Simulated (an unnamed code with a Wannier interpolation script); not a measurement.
# What G₀W₀ does to the density of states of AlN

AlN in the hexagonal space group P6₃mc, a = 3.113 Å and c = 4.981 Å. LDA levels and G₀W₀ quasiparticle levels, both computed with an electronic-structure code and interpolated to a dense mesh through Wannier functions; each level is drawn as a Gaussian (σ = 0.26 eV), and only the bands next to the gap are shown, the empty ones as far up as the interpolation can be trusted.

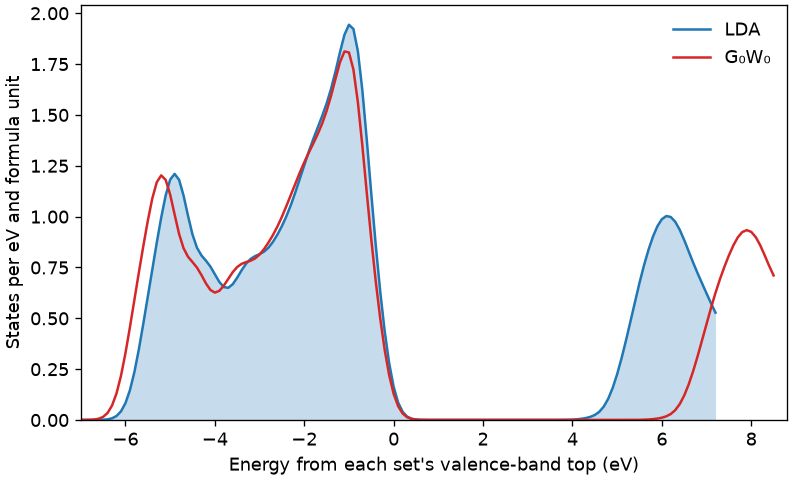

The quasiparticle correction widens the gap from 4.21 to 5.86 eV. The filled bands in the plot are 6.03 eV wide in LDA and 6.28 eV in G₀W₀. With larger bases and denser meshes the G₀W₀ gap would still shift a little. It also depends on the LDA levels that it starts from.

Wall times in the study that this comes from, which may hold more runs than are used here (LDA, AlN, 4 atoms, k-mesh 9×9×4, cutoff 420 eV), all on 1 × NVIDIA GB200 (shared by up to 2 runs) with 16 threads of Arm Neoverse V2, shared host:

| run | empty bands | screening cutoff | frequencies | wall time |
| --- | --- | --- | --- | --- |
| SCF and Wannier overlaps | – | – | – | 2.5 s |
| G0W0 | 192 | 160 eV | contour deformation | 15 s |
